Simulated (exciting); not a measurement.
# Core excitons at the O K edge of SiO2 (Quartz), part 2 of 2

Aim: the O K absorption edge of SiO2 (Quartz) with the electron–hole interaction treated explicitly, and what each term of the kernel does.

exciting sodium; X-ray absorption, core-level Bethe-Salpeter equation, exchange and statically screened direct term, Tamm-Dancoff, all-electron LAPW+lo LDA.

So far. Step 5 (Independent particles): Maxima (height): 4.5 eV (0.40), 6.3 eV (0.53), 9.5 eV (0.35), 11.1 eV (0.28) and 15.1 eV (0.19). Against the singlet run the r.m.s. difference is 96 %. Moving the earlier curve by +5.5 eV leaves 42 %. The highest maximum lies at 6.3 eV (0.53), against 0.4 eV (1.00). Step 6 (Exchange alone): Maxima (height): 4.5 eV (0.38), 6.4 eV (0.52), 9.5 eV (0.36), 11.1 eV (0.28) and 15.3 eV (0.20). The spectrum differs from the independent-particle run by 3 % r.m.s.

## Step 8: Coarser mesh

Changed against the first singlet run: k mesh from 3×3×3 to 2×2×2.

Input file input.xml:

```
<input>
  <title>SiO2</title>
  <structure speciespath="." autormt="false" epslat="1.0e-5">
    <crystal>
      <basevect>9.2895156817 0.0000000000 0.0000000000</basevect>
      <basevect>-4.6447578409 8.0449565692 0.0000000000</basevect>
      <basevect>0.0000000000 0.0000000000 10.2217175788</basevect>
    </crystal>
    <species speciesfile="Si.xml" rmt="1.708">
      <atom coord="0.4697000000 0.4697000000 0.0000000000"/>
      <atom coord="0.0000000000 0.5303000000 0.6666666667"/>
      <atom coord="0.5303000000 0.0000000000 0.3333333333"/>
    </species>
    <species speciesfile="O.xml" rmt="1.238">
      <atom coord="0.8538000000 0.2680000000 0.4523333333"/>
      <atom coord="0.7320000000 0.5858000000 0.7856666667"/>
      <atom coord="0.4142000000 0.1462000000 0.1190000000"/>
      <atom coord="0.2680000000 0.8538000000 0.5476666667"/>
      <atom coord="0.5858000000 0.7320000000 0.2143333333"/>
      <atom coord="0.1462000000 0.4142000000 0.8810000000"/>
    </species>
  </structure>
  <groundstate do="skip" xctype="LDA_PW" ngridk="3 3 3" rgkmax="6.5" gmaxvr="14" nempty="8" swidth="0.001" maxscl="100" epsengy="1e-5"/>
  <xs xstype="BSE" ngridk="2 2 2" ngridq="2 2 2" vkloff="0.097 0.273 0.493" rgkmax="6.5" nempty="42" gqmax="3" lmaxapwwf="5" lmaxemat="2" broad="0.01654" tevout="true">
    <energywindow intv="18.128 19.745" points="439"/>
    <screening screentype="full" nempty="70"/>
    <BSE xas="true" xasspecies="2" xasatom="1" xasedge="K" bsetype="singlet" nstlxas="1 38"/>
    <qpointset>
      <qpoint>0 0 0</qpoint>
    </qpointset>
    <plan>
      <doonly task="xsgeneigvec"/>
      <doonly task="writepmatxs"/>
      <doonly task="scrgeneigvec"/>
      <doonly task="scrwritepmat"/>
      <doonly task="screen"/>
      <doonly task="scrcoulint"/>
      <doonly task="exccoulint"/>
    </plan>
  </xs>
</input>
```

Input file input.xml for the last start (plan only):

```
  <plan>
    <doonly task="bse"/>
  </plan>
```

On the command line:

```sh
> OMP_NUM_THREADS=1 mpirun -n 4 exciting
> OMP_NUM_THREADS=4 exciting
```

Numbers of over 12 decimals in the logs are rounded to 6 here.

The log of the run:

```text
| EXCITING SODIUM started for task xsgeneigvec ( 301)                          =
One-shot GS runs for BSE calculations
One-shot GS runs for k+qmt/2 grids
Info(xsgeneigvec): Generating eigenvectors for Q-point      1
Info(xsgeneigvec): Generation of eigenvectors finished
| EXCITING SODIUM started for task writepmatxs ( 320)                          =
Info(writepmatxs): Momentum matrix elements finished
| EXCITING SODIUM started for task scrgeneigvec ( 401)                         =
One-shot GS runs for BSE calculations
One-shot GS runs for k+qmt/2 grids
[...]
Info(setup_bse_block): Setting up RR part of hamiltonian
Info(setup_bse_block): Singlet spin state
Info(bse): Diagonalizing RR Hamiltonian (TDA)
Info(bse): Invoking Lapack routine ZHEEVR
       608 eigen solutions found in the interval:
         i1=       1 i2=     608
Info(bse): Writing excition energies and oscillator strengths to text file.
Info(makespectrum_dist): Making spectrum using formula for coupling with time reversed AR basis.
Info(makespectrum_dist): Using formalism for vanishing momentum transfer.
Info(writederived): Writing quantities derived from the macroscopic dielectric function.
Info(bselauncher): Spectrum finished for iqmt=  1
Info(bselauncher): All done for BSE type singlet
```

It took 6.3 min on 4 MPI ranks of Intel Xeon at 2.70GHz, shared host.

These settings are cheaper. The spectrum differs from the singlet run by 8 % r.m.s. The highest maximum lies at 0.3 eV (0.91), against 0.4 eV (1.00). The first bright state moves from -1.58 to -1.51 eV. The lowest bare transition of this run lies at 0.93 eV, against 0.45. A coarse mesh samples few band energies, and it inflates the long-range part of the attraction.

| E (eV) | first run | this run |
| --- | --- | --- |
| -4.0 | 0.02 | 0.02 |
| -3.0 | 0.04 | 0.04 |
| -2.0 | 0.10 | 0.09 |
| -1.0 | 0.24 | 0.25 |
| 0.0 | 0.88 | 0.81 |
| 1.0 | 0.76 | 0.83 |
| 2.0 | 0.50 | 0.51 |
| 3.0 | 0.34 | 0.34 |
| 4.0 | 0.30 | 0.28 |
| 5.0 | 0.21 | 0.20 |
| 6.0 | 0.16 | 0.15 |
| 7.0 | 0.20 | 0.22 |
| 8.0 | 0.17 | 0.17 |
| 9.0 | 0.14 | 0.14 |
| 10.0 | 0.14 | 0.14 |
| 11.0 | 0.11 | 0.11 |
| 12.0 | 0.10 | 0.09 |
| 13.0 | 0.09 | 0.10 |
| 14.0 | 0.08 | 0.08 |
| 15.0 | 0.07 | 0.08 |
| 16.0 | 0.07 | 0.08 |

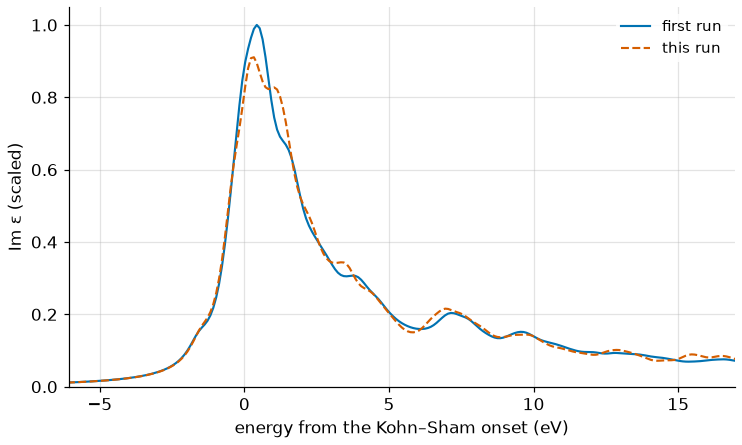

This run beside the first singlet run.

## Step 9: The levels of theory side by side

| level | curve passes 0.15 (eV) | highest maximum (eV) | its height |
| --- | --- | --- | --- |
| IP | 2.6 | 6.3 | 0.53 |
| RPA | 2.7 | 6.4 | 0.52 |
| singlet | -1.6 | 0.4 | 1.00 |

| E (eV) | IP | RPA | singlet |
| --- | --- | --- | --- |
| -4.0 | 0.01 | 0.01 | 0.02 |
| -3.0 | 0.01 | 0.01 | 0.04 |
| -2.0 | 0.01 | 0.01 | 0.10 |
| -1.0 | 0.01 | 0.01 | 0.24 |
| 0.0 | 0.02 | 0.02 | 0.88 |
| 1.0 | 0.05 | 0.04 | 0.76 |
| 2.0 | 0.10 | 0.10 | 0.50 |
| 3.0 | 0.21 | 0.20 | 0.34 |
| 4.0 | 0.36 | 0.34 | 0.30 |
| 5.0 | 0.39 | 0.37 | 0.21 |
| 6.0 | 0.50 | 0.48 | 0.16 |
| 7.0 | 0.51 | 0.51 | 0.20 |
| 8.0 | 0.35 | 0.36 | 0.17 |
| 9.0 | 0.32 | 0.33 | 0.14 |
| 10.0 | 0.26 | 0.27 | 0.14 |
| 11.0 | 0.28 | 0.28 | 0.11 |
| 12.0 | 0.26 | 0.26 | 0.10 |
| 13.0 | 0.21 | 0.22 | 0.09 |
| 14.0 | 0.19 | 0.19 | 0.08 |
| 15.0 | 0.19 | 0.20 | 0.07 |
| 16.0 | 0.16 | 0.17 | 0.07 |

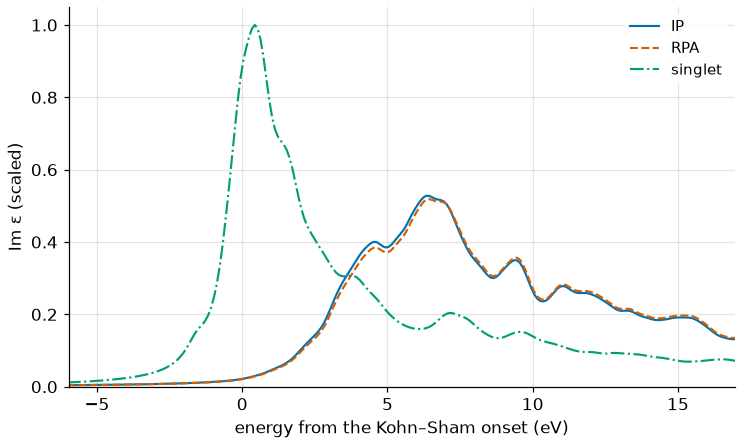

The spectrum at each level.

## Step 10: What came out

* absorber and edge: O K, atom 4
* surroundings: 2 Si at 1.61 Å (bent, 144°, site symmetry 1)
* first bright state: -1.58 eV from the Kohn–Sham onset, on this mesh
* highest maximum: 0.4 eV
* cost of the BSE run: 26 min on 4 MPI ranks of Intel Xeon at 2.70GHz, shared host; the last task ran on as many threads

Is a core exciton bound? Yes on this mesh: the first bright state (over 5 % of the brightest) lies at -1.58 eV from the Kohn–Sham onset and at -2.02 eV from the lowest bare transition of its own mesh. Changing the half width (eV) from 0.45 to 1.35 alters the spectrum by 31 % r.m.s. Exchange alone changes the independent-particle spectrum by 3 % r.m.s. With 27 k points the binding energies are rough, and fine structure above the first lines is partly noise of the mesh. Exchange and the short-range direct term aren't converged in the kernel cutoff. The zero comes from the unshifted 3×3×3 ground-state mesh; it is exact only where the band minimum lies on that mesh. The Kohn–Sham onset, 505 eV, is no photon energy: the scale needs a rigid shift. Bands and screening come from semilocal DFT, whose small gap overscreens. Vibrations and energy-dependent lifetimes are left out. The structure is a published determination, not relaxed.

[Banner, clock and machine lines of the logs are left out without a mark of their own.]

[Logs are printed without paths, hosts, clocks, repeated set-up lines and the standing remarks that a program may print on its own settings, such as how far it seeks lower states.]

[Hosts, paths, dates, database ids (printed as entryN), source tags and the programs' standing remarks are cut or masked in the printed files.]
